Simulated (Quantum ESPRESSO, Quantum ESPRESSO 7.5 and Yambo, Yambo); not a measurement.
**TiO2 (Anatase): G0W0 with Yambo, start to end**

How does a plane-wave GW calculation on TiO2 (Anatase) run from the first input to the gap?

Main program and level: Quantum ESPRESSO 7.5 and Yambo 5.3.0; PBE and many-body steps on it, plane waves.

**What was measured.**

- Gap 3.2 eV: indirect optical gap from Tauc plot; UV-vis diffuse reflectance; powder (commercial anatase powder, 99.8%) (“Bi2O3 and g-C3N4 quantum dot modified anatase TiO2 heterojunction system for degradation of dyes under sunlight irradiation”, 2020, pmc:9047060).

- Gap 3.22 eV: indirect optical gap from Tauc plot; UV-visible absorption, Tauc plot; film (“Electronic Structure Modulation from Configuring Anatase TiO2 into a Bicontinuous Mesostructure”, 2023, arxiv:2310.13306).

- Gap 3.98 eV: direct quasiparticle gap around Gamma; experiment quoted from earlier work; bulk crystal (anatase, value from earlier experiment) (quoted in “Giant exciton Mott density in anatase TiO2”, 2020, arxiv:2007.10051).

- Gap 3.17 eV: gap from valence band edge and flat band potential; valence-band XPS and Mott-Schottky plots; film (“Enhancement of Titania Photoanode Performance by Sandwiching Copper between Two Titania Layers”, 2020, pmc:7579609).

- Gap 3.87 eV: direct optical gap from Tauc plot; UV-vis absorption, Tauc plot; film (thin TiO2 layer grown by atomic layer deposition) (“Development of 2-in-1 Sensors for the Safety Assessment of Lithium-Ion Batteries via Early Detection of Vapors Produced by Electrolyte Solvents”, 2023, pmc:10251352).

This is a selection; 13 further reports are not listed.

This is a report of a sequence of runs, with most program output left out.

## 1. The structure

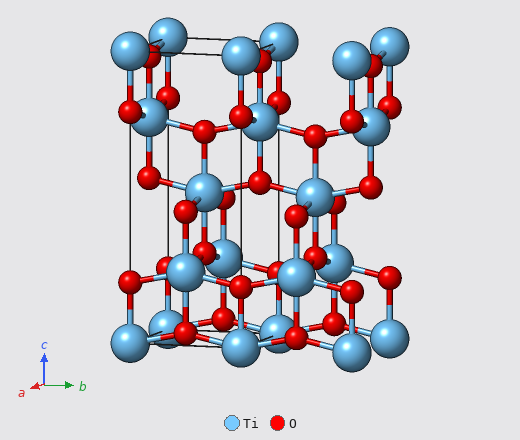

The starting structure, seen slightly off an axis (titanium blue, oxygen red). 1×2×1 cells are drawn. This picture shows the conventional cell, with its axes. Some periodic images of atoms are drawn too.

Structure file:

```cif
data_structure
_symmetry_space_group_name_H-M 'I4_1/amd:1'
_symmetry_Int_Tables_number 141
_cell_length_a 3.7842
_cell_length_b 3.7842
_cell_length_c 9.5146
_cell_angle_alpha 90.000
_cell_angle_beta 90.000
_cell_angle_gamma 90.000
_cell_volume 136.25
loop_
_atom_site_label
_atom_site_type_symbol
_atom_site_symmetry_multiplicity
_atom_site_Wyckoff_symbol
_atom_site_fract_x
_atom_site_fract_y
_atom_site_fract_z
_atom_site_occupancy
Ti1 Ti 4 a 0.00000 0.00000 0.00000 1
O1 O 8 e 0.00000 0.00000 0.20810 1
```

The cell and positions come from the Crystallography Open Database and are kept as given unless a step says otherwise.

## 2. Ground state

This step: Quantum ESPRESSO 7.5; DFT, PBE, plane waves, norm-conserving pseudopotentials.

The ground-state density comes first.

The input, pw.in:

```
&control
  calculation = 'scf'
  prefix = 'x'
  outdir = 'o'
  pseudo_dir = 'pseudo'
/
&system
  ibrav = 0
  nat = 6
  ntyp = 2
  ecutwfc = 76.0
  nbnd = 31
  force_symmorphic = .true.
/
&electrons
  conv_thr = 1e-10
  electron_maxstep = 80
  mixing_beta = 0.5
/
ATOMIC_SPECIES
  Ti 47.867 Ti.upf
  O 15.999 O.upf
CELL_PARAMETERS angstrom
  -1.8921000000 1.8921000000 4.7573000000
  1.8921000000 -1.8921000000 4.7573000000
  1.8921000000 1.8921000000 -4.7573000000
ATOMIC_POSITIONS crystal
  Ti 0.0000000000 0.0000000000 0.0000000000
  Ti 0.7500000000 0.2500000000 0.5000000000
  O 0.2081000000 0.2081000000 0.0000000000
  O 0.9581000000 0.4581000000 0.5000000000
  O 0.5419000000 0.0419000000 0.5000000000
  O 0.7919000000 0.7919000000 0.0000000000
K_POINTS automatic
  8 8 8 0 0 0
```

Launch:

```
$ OMP_NUM_THREADS=1 mpirun -n 8 pw.x -nk 8 -in pw.in > pw.out
```

Wall time 2.2 min (8 MPI ranks of Arm Neoverse V1, shared host); peak memory 0.8 GiB.

Numbers from this step:

| Item | Value |
| --- | --- |
| total energy | -5040.0126 eV |
| gap | 2.186 eV |
| k of the valence top | 0, 0, 0.375 |
| k of the conduction bottom | 0, 0, 0 |
| least direct gap | 2.492 eV |

The gap is indirect, with the least direct gap 0.31 eV higher.

## 3. Bands along the symmetry lines

The cheap functional maps the bands first; the places of the edges decide which points the dearer methods must see.

The input, pw.in:

```
&control
  calculation = 'bands'
  prefix = 'x'
  outdir = 'o'
  pseudo_dir = 'pseudo'
/
&system
  ibrav = 0
  nat = 6
  ntyp = 2
  ecutwfc = 76.0
  nbnd = 30
  force_symmorphic = .true.
/
&electrons
  conv_thr = 1e-9
  electron_maxstep = 80
  diago_full_acc = .true.
  diago_thr_init = 5e-6
/
ATOMIC_SPECIES
  Ti 47.867 Ti.upf
  O 15.999 O.upf
CELL_PARAMETERS angstrom
  -1.8921000000 1.8921000000 4.7573000000
  1.8921000000 -1.8921000000 4.7573000000
  1.8921000000 1.8921000000 -4.7573000000
ATOMIC_POSITIONS crystal
  Ti 0.0000000000 0.0000000000 0.0000000000
  Ti 0.7500000000 0.2500000000 0.5000000000
  O 0.2081000000 0.2081000000 0.0000000000
  O 0.9581000000 0.4581000000 0.5000000000
  O 0.5419000000 0.0419000000 0.5000000000
  O 0.7919000000 0.7919000000 0.0000000000
K_POINTS crystal
  76
  0.00000000 0.00000000 0.00000000 1
  0.00000000 0.00000000 0.06250000 1
  0.00000000 0.00000000 0.12500000 1
  0.00000000 0.00000000 0.18750000 1
  0.00000000 0.00000000 0.25000000 1
  0.00000000 0.00000000 0.31250000 1
  0.00000000 0.00000000 0.37500000 1
  0.00000000 0.00000000 0.43750000 1
  0.00000000 0.00000000 0.50000000 1
  0.03125000 0.03125000 0.46875000 1
  0.06250000 0.06250000 0.43750000 1
  0.09375000 0.09375000 0.40625000 1
  0.12500000 0.12500000 0.37500000 1
  0.15625000 0.15625000 0.34375000 1
  0.18750000 0.18750000 0.31250000 1
  0.21875000 0.21875000 0.28125000 1
  0.25000000 0.25000000 0.25000000 1
  0.21875000 0.28125000 0.21875000 1
  0.18750000 0.31250000 0.18750000 1
  0.15625000 0.34375000 0.15625000 1
  0.12500000 0.37500000 0.12500000 1
  0.09375000 0.40625000 0.09375000 1
  0.06250000 0.43750000 0.06250000 1
  0.03125000 0.46875000 0.03125000 1
  0.00000000 0.50000000 0.00000000 1
  0.00000000 0.43750000 0.00000000 1
  0.00000000 0.37500000 0.00000000 1
  0.00000000 0.31250000 0.00000000 1
  0.00000000 0.25000000 0.00000000 1
  0.00000000 0.18750000 0.00000000 1
  0.00000000 0.12500000 0.00000000 1
  0.00000000 0.06250000 0.00000000 1
  0.00000000 0.00000000 0.00000000 1
  0.06250000 0.06250000 -0.06250000 1
  0.12500000 0.12500000 -0.12500000 1
  0.18750000 0.18750000 -0.18750000 1
  0.25000000 0.25000000 -0.25000000 1
  0.31250000 0.31250000 -0.31250000 1
  0.37500000 0.37500000 -0.37500000 1
  0.43750000 0.43750000 -0.43750000 1
  0.50000000 0.50000000 -0.50000000 1
  0.47369330 0.52630670 -0.47369330 1
  0.44738660 0.55261340 -0.44738660 1
  0.42107990 0.57892010 -0.42107990 1
  0.39477321 0.60522679 -0.39477321 1
  0.36846651 0.63153349 -0.36846651 1
  0.34215981 0.65784019 -0.34215981 1
  0.31585311 0.68414689 -0.31585311 1
  0.28954641 0.71045359 -0.28954641 1
  -0.28954641 0.28954641 0.28954641 1
  -0.25335311 0.25335311 0.25335311 1
  -0.21715981 0.21715981 0.21715981 1
  -0.18096651 0.18096651 0.18096651 1
  -0.14477320 0.14477320 0.14477320 1
  -0.10857990 0.10857990 0.10857990 1
  -0.07238660 0.07238660 0.07238660 1
  -0.03619330 0.03619330 0.03619330 1
  0.00000000 0.00000000 0.00000000 1
  0.00000000 0.00000000 0.50000000 1
  -0.00988660 0.00988660 0.50000000 1
  -0.01977321 0.01977321 0.50000000 1
  -0.02965981 0.02965981 0.50000000 1
  -0.03954642 0.03954642 0.50000000 1
  -0.04943302 0.04943302 0.50000000 1
  -0.05931962 0.05931962 0.50000000 1
  -0.06920623 0.06920623 0.50000000 1
  -0.07909283 0.07909283 0.50000000 1
  0.50000000 0.50000000 -0.07909283 1
  0.50000000 0.50000000 -0.13170623 1
  0.50000000 0.50000000 -0.18431962 1
  0.50000000 0.50000000 -0.23693302 1
  0.50000000 0.50000000 -0.28954642 1
  0.50000000 0.50000000 -0.34215981 1
  0.50000000 0.50000000 -0.39477321 1
  0.50000000 0.50000000 -0.44738660 1
  0.50000000 0.50000000 -0.50000000 1
```

Wall time 38 s (8 MPI ranks); peak memory 0.61 GiB; 2.6 min of CPU time.

This step gave:

- gap: 2.141 eV
- k of the valence top: 0, 0, 0.4375
- k of the conduction bottom: 0, 0, 0
- least direct gap: 2.492 eV

The gap is 2.141 eV, −0.045 eV from the run before at this level.

Electronic bands along the path, in eV, zero at the top of the highest filled band:

| point | band 21 | band 22 | band 23 | band 24 | band 25 | band 26 | band 27 | band 28 |
| --- | --- | --- | --- | --- | --- | --- | --- | --- |
| Γ | -0.78 | -0.78 | -0.48 | -0.48 | 2.14 | 2.89 | 4.02 | 4.02 |
| X | -2.07 | -2.07 | -0.05 | -0.05 | 3.38 | 3.38 | 3.85 | 3.85 |
| P | -1.60 | -1.60 | -0.24 | -0.24 | 3.61 | 3.61 | 3.64 | 3.64 |
| N | -1.96 | -0.95 | -0.86 | -0.65 | 3.27 | 3.58 | 3.60 | 3.70 |
| Γ | -0.78 | -0.78 | -0.48 | -0.48 | 2.14 | 2.89 | 4.02 | 4.02 |
| M | -1.27 | -1.27 | -0.14 | -0.14 | 2.50 | 2.50 | 3.81 | 3.81 |
| S | -1.20 | -0.94 | -0.91 | -0.84 | 3.24 | 3.52 | 3.60 | 3.66 |
| jump to S0 | -1.20 | -0.94 | -0.91 | -0.84 | 3.24 | 3.52 | 3.60 | 3.66 |
| Γ | -0.78 | -0.78 | -0.48 | -0.48 | 2.14 | 2.89 | 4.02 | 4.02 |
| jump to X | -2.07 | -2.07 | -0.05 | -0.05 | 3.38 | 3.38 | 3.85 | 3.85 |
| R | -1.91 | -1.91 | -0.09 | -0.09 | 3.35 | 3.35 | 3.79 | 3.79 |
| jump to G | -1.91 | -1.91 | -0.09 | -0.09 | 3.35 | 3.35 | 3.79 | 3.79 |
| M | -1.27 | -1.27 | -0.14 | -0.14 | 2.50 | 2.50 | 3.81 | 3.81 |

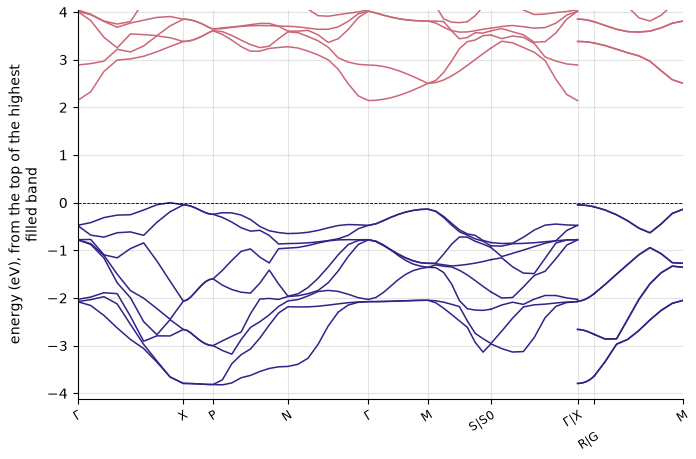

Electronic bands along the path; lines of filled and empty bands in two colours.

## 4. Empty states on the mesh, 4×4×4 mesh, 78 bands

The sums over transitions need many empty states on a uniform mesh; this step solves for them.

The input, pw.in:

```
&control
  calculation = 'nscf'
  prefix = 'x'
  outdir = 'o'
  pseudo_dir = 'pseudo'
/
&system
  ibrav = 0
  nat = 6
  ntyp = 2
  ecutwfc = 76.0
  nbnd = 78
  force_symmorphic = .true.
/
&electrons
  conv_thr = 1e-9
  electron_maxstep = 80
  diago_full_acc = .true.
  diago_thr_init = 5e-6
/
ATOMIC_SPECIES
  Ti 47.867 Ti.upf
  O 15.999 O.upf
CELL_PARAMETERS angstrom
  -1.8921000000 1.8921000000 4.7573000000
  1.8921000000 -1.8921000000 4.7573000000
  1.8921000000 1.8921000000 -4.7573000000
ATOMIC_POSITIONS crystal
  Ti 0.0000000000 0.0000000000 0.0000000000
  Ti 0.7500000000 0.2500000000 0.5000000000
  O 0.2081000000 0.2081000000 0.0000000000
  O 0.9581000000 0.4581000000 0.5000000000
  O 0.5419000000 0.0419000000 0.5000000000
  O 0.7919000000 0.7919000000 0.0000000000
K_POINTS automatic
  4 4 4 0 0 0
```

Launch:

```
$ OMP_NUM_THREADS=1 mpirun -n 8 pw.x -nk 4 -in pw.in > pw.out
```

Wall time 13 s (8 MPI ranks); peak memory 0.54 GiB; 93 s of CPU time.

This step gave:

* gap: 2.189 eV
* k of the valence top: 0, 0, -0.5
* k of the conduction bottom: 0, 0, 0
* least direct gap: 2.492 eV
* k points computed: 13
* lowest point of the top converged band, above the valence top: 40.82 eV

On this mesh the gap is 2.189 eV.

## 5. Conversion and set-up

This step: Yambo 5.3.0; conversion and set-up on PBE, plane waves, norm-conserving pseudopotentials.

The states are converted to the many-body program's format and the q mesh is built.

Launch:

```
$ (cd o/x.save; p2y > p2y.log; mv SAVE ../..); yambo > setup.log
```

## 6. Screening and self-energy, 4×4×4 mesh, 78 bands, screening to 95.2 eV

Now the one-shot GW correction: screening in the RPA, then the self-energy of the levels asked for.

This step: G0W0 on PBE, plane waves, norm-conserving pseudopotentials.

The input, gw1.in:

```
HF_and_locXC
gw0
dyson
ppa
em1d
rim_cut
RandQpts= 1000000
RandGvec= 1 RL
EXXRLvcs= 76 Ry
VXCRLvcs= 304 Ry
Chimod= "HARTREE"
% BndsRnXp
 1 | 78 |
%
NGsBlkXp= 7 Ry
% LongDrXp
 1 | 1 | 1 |
%
% GbndRnge
 1 | 78 |
%
DysSolver= "n"
ExtendOut
PPAPntXp= 27.21138 eV
% QPkrange
 3 | 3 | 23 | 26 |
 1 | 1 | 23 | 26 |
 9 | 9 | 23 | 26 |
%
```

Launch:

```
$ OMP_NUM_THREADS=2 mpirun -n 4 yambo -F gw1.in -J gw1 -C gw1 > gw1.log
```

This step gave:

```yaml
g0w0_gap_on_the_points_computed: 3.720 eV
starting_gap_on_the_mesh: 2.189 eV
k_of_the_valence_top: 0, 0, -0.5
k_of_the_conduction_bottom: 0, 0, 0
least_direct_g0w0_gap_on_the_computed_points: 4.045 eV
z_at_the_valence_top: 0.7599
z_at_the_conduction_bottom: 0.7810
```

The gap on the mesh goes from 2.19 eV to 3.72 eV, a correction of +1.53 eV.

Limits: finite bands, cutoff and mesh. v1 is the top filled band, c1 the lowest empty one. Levels before and after the correction, in eV, zero at the valence-band top of each column:

|  | conduction bottom | valence top |
| --- | --- | --- |
| Kohn-Sham | 2.19 | 0.00 |
| G0W0 | 3.72 | 0.00 |

|  | level | energy (eV) |
| --- | --- | --- |
| Kohn-Sham | Γ v2-v1 | -0.429 |
| Kohn-Sham | Γ c1 | 2.189 |
| Kohn-Sham | Γ c2 | 2.935 |
| Kohn-Sham | (0 0 -0.5) v2-v1 | 0.000 |
| Kohn-Sham | (0 0 -0.5) c1-c2 | 3.429 |
| G0W0 | Γ v2-v1 | -0.513 |
| G0W0 | Γ c1 | 3.720 |
| G0W0 | Γ c2 | 4.656 |
| G0W0 | (0 0 -0.5) v2-v1 | 0.000 |
| G0W0 | (0 0 -0.5) c1-c2 | 5.238 |

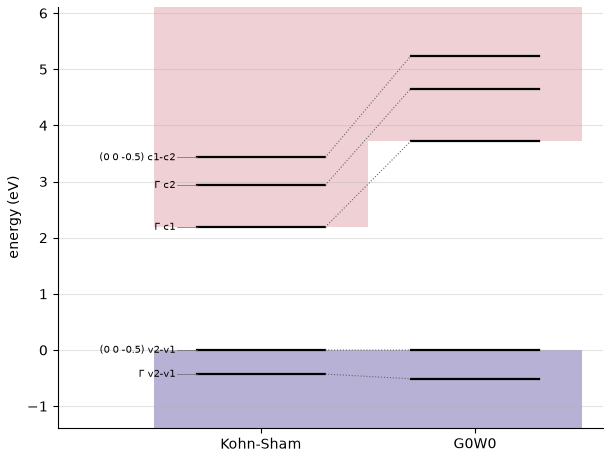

Levels before and after the correction. Shaded: valence and conduction bands.

## 7. Where the time went

Times are wall times on the hardware named with each run. The host was busy with other work, so they are no guide to cost.

| step | time | memory (GiB) |
| --- | --- | --- |
| ground state | 2.2 min | 0.8 |
| bands along the symmetry lines | 38 s | 0.61 |
| empty states on the mesh | 13 s | 0.54 |

## 8. Summary of results

```json
{
 "PBE gap": "2.14 eV, indirect",
 "G0W0 gap on the mesh": "3.72 eV",
 "G0W0 gap over the zone (rigid shift)": "3.67 eV",
 "GW settings": "4×4×4 mesh, 78 bands, screening to 95.2 eV, Godby-Needs plasmon pole",
 "known limits": "not at the basis limit"
}
```

**Reading.** G0W0 moves the gap on the mesh from 2.19 eV to 3.72 eV (+1.53 eV), with Z of 0.76 and 0.78 at the edges. The mesh misses the band edges by 0.05 eV in all; a rigid shift gives 3.67 eV for the zone. Only 3 of the mesh's irreducible points were corrected, so a valley elsewhere could overtake. Against experiment, by G0W0@PBE: the gap of 3.67 eV lies +0.47 eV from the measured 3.2 eV (indirect, 2020); the gap of 3.67 eV lies +0.45 eV from the measured 3.22 eV (indirect, 2023); the direct gap of 4.04 eV lies +0.06 eV from the measured 3.98 eV (electronic, quoted 2020); the gap of 3.67 eV lies +0.50 eV from the measured 3.17 eV (kind not stated, 2020); the direct gap of 4.04 eV lies +0.17 eV from the measured 3.87 eV (direct, 2023). An exciton line or allowed optical edge lies below the quasiparticle gap by the binding energy; a forbidden edge can push the onset above it. The calculation has static nuclei and no excitons; a measured gap holds zero-point and thermal motion, which mostly lowers it. Bands and cutoff are finite, so the gap is not at the basis limit. The miss can reach some tenths of an eV and take either sign; the mesh is an error of its own. In the G0W0 run levels were corrected at 3 k points alone, so a gap called «on the mesh» is the least over those, and an edge elsewhere would be missed.

[Paths, hosts, dates, memory and timing lines, banners, echoed tables and standing remarks are left out of the program output.]

[Logs are printed without paths, hosts, clocks, repeated set-up lines and the standing remarks that a program may print on its own settings, such as how far it seeks lower states.]

[Runs of the session that timed out or met a known fault of the program may be left out.]

[Hosts, paths, dates, database ids (printed as entryN), source tags and the programs' standing remarks are cut or masked in the printed files.]
